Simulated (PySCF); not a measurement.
**Single-point calculation, with input and output: CH₆NPSi (charge +1)**

- system: CH₆NPSi, charge +1, multiplicity 2
- method: PBE0/def2-SVPD, UKS (PySCF 2.14.0)

The geometry is that of the parent species in another charge or spin state. The geometry comes from this level: PBE0-D4/def2-TZVP.

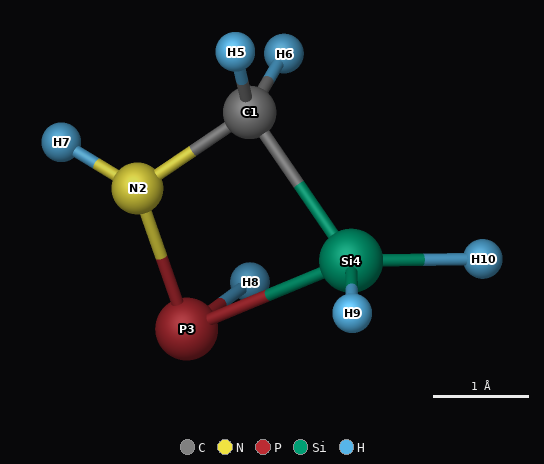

*The structure (ball-and-stick view, seen at a tilt; atoms are numbered from 1 in the order of the input).*

### Summary

| quantity | value |
| --- | --- |
| outcome | converged |
| total energy | −726.346620 hartree |
| basis functions | 136 |
| ⟨S²⟩ | 0.759 |
| hardware | 1 thread of Arm Neoverse V2, 24 GiB of memory available, shared host |
| wall time | 65 s |
| peak memory | 0.86 GiB |

Also noted for this run: dipole of an ion depends on the origin; the logged alpha LUMO, the gap or both are in doubt.

### Input (input.py)
```python
from pyscf import gto, dft

mol = gto.M(
    atom=[
    ('C', (-0.518900, 0.753700, -0.280300)),
    ('N', (0.388700, 0.867200, 0.865200)),
    ('P', (0.973900, -0.716000, 1.275900)),
    ('Si', (0.382300, -0.797300, -0.907400)),
    ('H', (-0.525900, 1.647300, -0.910700)),
    ('H', (-1.554200, 0.512400, 0.003600)),
    ('H', (0.126500, 1.500500, 1.609100)),
    ('H', (-0.253100, -1.393600, 1.631500)),
    ('H', (1.493100, -0.499900, -1.848100)),
    ('H', (-0.429200, -1.925500, -1.435800)),
],
    max_memory=1860,
    charge=1,
    spin=1,
    basis='def2-svpd',
    verbose=4,
)

mf = dft.UKS(mol)
mf.xc = 'pbe0'
mf.conv_tol = 1e-10
mf.grids.level = 4
mf.kernel()
if not mf.converged:
    mf = mf.newton().run(mf.mo_coeff, mf.mo_occ)

e_final = mf.e_tot
print('E = %.10f Eh' % e_final)
```

Command:
```bash
OMP_NUM_THREADS=1 python input.py
```

### Log
```
PySCF version 2.14.0

[INPUT] num. atoms = 10
[INPUT] num. electrons = 47
[INPUT] charge = 1
[INPUT] spin (= nelec alpha-beta = 2S) = 1
[INPUT] symmetry False subgroup None
[INPUT] Mole.unit = angstrom
[INPUT] Symbol           X                Y                Z      unit          X                Y                Z       unit  Magmom
[INPUT]  1 C     -0.518900000000   0.753700000000  -0.280300000000 AA   -0.980578886037   1.424286580085  -0.529690232716 Bohr   0.0
[INPUT]  2 N      0.388700000000   0.867200000000   0.865200000000 AA    0.734536544618   1.638770495223   1.634991042974 Bohr   0.0
[INPUT]  3 P      0.973900000000  -0.716000000000   1.275900000000 AA    1.840404272714  -1.353043905189   2.411101562333 Bohr   0.0
[INPUT]  4 Si     0.382300000000  -0.797300000000  -0.907400000000 AA    0.722442297421  -1.506678639116  -1.714737485430 Bohr   0.0
[INPUT]  5 H     -0.525900000000   1.647300000000  -0.910700000000 AA   -0.993806968909   3.112945844996  -1.720973581641 Bohr   0.0
[INPUT]  6 H     -1.554200000000   0.512400000000   0.003600000000 AA   -2.937012342799   0.968295666227   0.006803014048 Bohr   0.0
[INPUT]  7 H      0.126500000000   1.500500000000   1.609100000000 AA    0.239050354757   2.835534049910   3.040758307038 Bohr   0.0
[INPUT]  8 H     -0.253100000000  -1.393600000000   1.631500000000 AA   -0.478289682127  -2.633522327194   3.083088172228 Bohr   0.0
[INPUT]  9 H      1.493100000000  -0.499900000000  -1.848100000000 AA    2.821550076588  -0.944674089670  -3.492402850809 Bohr   0.0
[INPUT] 10 H     -0.429200000000  -1.925500000000  -1.435800000000 AA   -0.811070452663  -3.638667652850  -2.713268769651 Bohr   0.0

nuclear repulsion = 222.369200817234
number of shells = 60
number of NR pGTOs = 204
number of NR cGTOs = 136
basis = def2-svpd
ecp = {}

******** <class 'pyscf.dft.uks.UKS'> ********
method = UKS
initial guess = minao
damping factor = 0
level_shift factor = 0
DIIS = <class 'pyscf.scf.diis.CDIIS'>
diis_start_cycle = 1
diis_space = 8
diis_damp = 0
SCF conv_tol = 1e-10
SCF conv_tol_grad = None
SCF max_cycles = 50
direct_scf = True
direct_scf_tol = 1e-13
number electrons alpha = 24  beta = 23
XC library pyscf.dft.libxc version 7.0.0
    S. Lehtola, C. Steigemann, M. J.T. Oliveira, and M. A.L. Marques.,  SoftwareX 7, 1–5 (2018)
XC functionals = pbe0
radial grids:
    Treutler-Ahlrichs [JCP 102, 346 (1995); DOI:10.1063/1.469408] (M4) radial grids

becke partition: Becke, JCP 88, 2547 (1988); DOI:10.1063/1.454033
pruning grids: <function nwchem_prune>
grids dens level: 4
symmetrized grids: False
atomic radii adjust function: <function treutler_atomic_radii_adjust>
small_rho_cutoff = 0
Set gradient conv threshold to 1e-05
tot grids = 208728
init E= -726.950425646255
  alpha nocc = 24  HOMO = -0.266533185993169  LUMO = -0.062231388159137
  beta  nocc = 23  HOMO = -0.288004408829159  LUMO = -0.26653318599317

WARN: HOMO -0.266533185993169 >= LUMO -0.26653318599317

cycle= 1 E= -726.321691652897  delta_E= 0.629  |g|= 0.174  |ddm|= 2.74
  alpha nocc = 24  HOMO = -0.513661934861297  LUMO = -0.250496416164279
  beta  nocc = 23  HOMO = -0.508052618632437  LUMO = -0.430024293376068
  HOMO = -0.508052618632  LUMO = -0.430024293376  gap/eV = 2.12326
cycle= 2 E= -726.320400074146  delta_E= 0.00129  |g|= 0.197  |ddm|= 0.72
  alpha nocc = 24  HOMO = -0.506267160765297  LUMO = -0.218043985143799
  beta  nocc = 23  HOMO = -0.490599045013348  LUMO = -0.406574211828919
  HOMO = -0.490599045013  LUMO = -0.406574211829  gap/eV = 2.28643
cycle= 3 E= -726.342608658428  delta_E= -0.0222  |g|= 0.0776  |ddm|= 0.418
  alpha nocc = 24  HOMO = -0.501833977066952  LUMO = -0.212028265621794
  beta  nocc = 23  HOMO = -0.478705673556788  LUMO = -0.393954516096761
  HOMO = -0.478705673557  LUMO = -0.393954516097  gap/eV = 2.30620
cycle= 4 E= -726.345700408291  delta_E= -0.00309  |g|= 0.0378  |ddm|= 0.127
  alpha nocc = 24  HOMO = -0.502458861257386  LUMO = -0.212884396002241
  beta  nocc = 23  HOMO = -0.480376765372464  LUMO = -0.394572435700033
  HOMO = -0.480376765372  LUMO = -0.3945724357  gap/eV = 2.33485
cycle= 5 E= -726.346345874851  delta_E= -0.000645  |g|= 0.0105  |ddm|= 0.054
  alpha nocc = 24  HOMO = -0.503084849412543  LUMO = -0.213244862585801
  beta  nocc = 23  HOMO = -0.480863670277771  LUMO = -0.393776251384586
  HOMO = -0.480863670278  LUMO = -0.393776251385  gap/eV = 2.36977
cycle= 6 E= -726.346454561716  delta_E= -0.000109  |g|= 0.00902  |ddm|= 0.028
  alpha nocc = 24  HOMO = -0.502092658470101  LUMO = -0.21303353048449
  beta  nocc = 23  HOMO = -0.480596051488107  LUMO = -0.393229613085121
  HOMO = -0.480596051488  LUMO = -0.393229613085  gap/eV = 2.37736
cycle= 7 E= -726.346520987778  delta_E= -6.64e-05  |g|= 0.00573  |ddm|= 0.0228
  alpha nocc = 24  HOMO = -0.501134503805782  LUMO = -0.21313636969914
  beta  nocc = 23  HOMO = -0.480769415835491  LUMO = -0.393241612000975
  HOMO = -0.480769415835  LUMO = -0.393241612001  gap/eV = 2.38175
cycle= 8 E= -726.346575381129  delta_E= -5.44e-05  |g|= 0.00382  |ddm|= 0.0293
  alpha nocc = 24  HOMO = -0.499784492827858  LUMO = -0.212956546362465
  beta  nocc = 23  HOMO = -0.480656390371337  LUMO = -0.393048965029924
  HOMO = -0.480656390371  LUMO = -0.39304896503  gap/eV = 2.38392
cycle= 9 E= -726.346605510526  delta_E= -3.01e-05  |g|= 0.0021  |ddm|= 0.0254
  alpha nocc = 24  HOMO = -0.498772698949026  LUMO = -0.212901692973563
  beta  nocc = 23  HOMO = -0.480716777413732  LUMO = -0.393095332620925
  HOMO = -0.480716777414  LUMO = -0.393095332621  gap/eV = 2.38430
cycle= 10 E= -726.346618142129  delta_E= -1.26e-05  |g|= 0.000728  |ddm|= 0.0219
  alpha nocc = 24  HOMO = -0.498234017888654  LUMO = -0.212848707875536
  beta  nocc = 23  HOMO = -0.480685047332423  LUMO = -0.39309585188382
  HOMO = -0.480685047332  LUMO = -0.393095851884  gap/eV = 2.38342
cycle= 11 E= -726.346619872867  delta_E= -1.73e-06  |g|= 0.000124  |ddm|= 0.00998
  alpha nocc = 24  HOMO = -0.498188067970085  LUMO = -0.212844296108002
  beta  nocc = 23  HOMO = -0.480666536969461  LUMO = -0.393108038895154
  HOMO = -0.480666536969  LUMO = -0.393108038895  gap/eV = 2.38259
cycle= 12 E= -726.34661991149  delta_E= -3.86e-08  |g|= 5.29e-05  |ddm|= 0.000948
  alpha nocc = 24  HOMO = -0.498185755519597  LUMO = -0.212851132472371
  beta  nocc = 23  HOMO = -0.480672834207862  LUMO = -0.39310796198823
  HOMO = -0.480672834208  LUMO = -0.393107961988  gap/eV = 2.38276
cycle= 13 E= -726.346619916653  delta_E= -5.16e-09  |g|= 2.87e-05  |ddm|= 0.00031
  alpha nocc = 24  HOMO = -0.498178403053174  LUMO = -0.212847582210938
  beta  nocc = 23  HOMO = -0.480668708761204  LUMO = -0.393105014740363
  HOMO = -0.480668708761  LUMO = -0.39310501474  gap/eV = 2.38273
cycle= 14 E= -726.346619917638  delta_E= -9.85e-10  |g|= 1.22e-05  |ddm|= 0.000101
  alpha nocc = 24  HOMO = -0.498176214742256  LUMO = -0.212848276915902
  beta  nocc = 23  HOMO = -0.480670830037613  LUMO = -0.393103701193111
  HOMO = -0.480670830038  LUMO = -0.393103701193  gap/eV = 2.38282
cycle= 15 E= -726.346619917821  delta_E= -1.83e-10  |g|= 6.9e-06  |ddm|= 7.62e-05
  alpha nocc = 24  HOMO = -0.498176644182029  LUMO = -0.212848522080964
  beta  nocc = 23  HOMO = -0.480671031126563  LUMO = -0.39310453198503
  HOMO = -0.480671031127  LUMO = -0.393104531985  gap/eV = 2.38281
cycle= 16 E= -726.34661991787  delta_E= -4.9e-11  |g|= 3.43e-06  |ddm|= 2.27e-05
  alpha nocc = 24  HOMO = -0.498176477359409  LUMO = -0.212848374056718
  beta  nocc = 23  HOMO = -0.480670650109905  LUMO = -0.393103997972846
  HOMO = -0.48067065011  LUMO = -0.393103997973  gap/eV = 2.38281
```

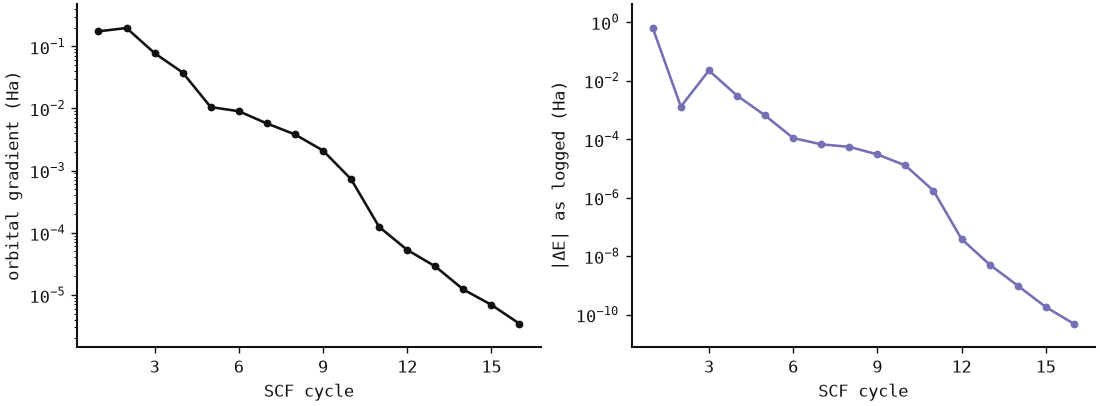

*Convergence of the self-consistent field: orbital gradient and size of the energy change against the SCF cycle.*

The residual falls almost steadily, with no more than small rises.

```
Extra cycle  E= -726.346619917864  delta_E= 6.25e-12  |g|= 5.33e-06  |ddm|= 1.23e-05
converged SCF energy = -726.346619917864  <S^2> = 0.75911216  2S+1 = 2.0090915
E = -726.3466199179 Eh
```
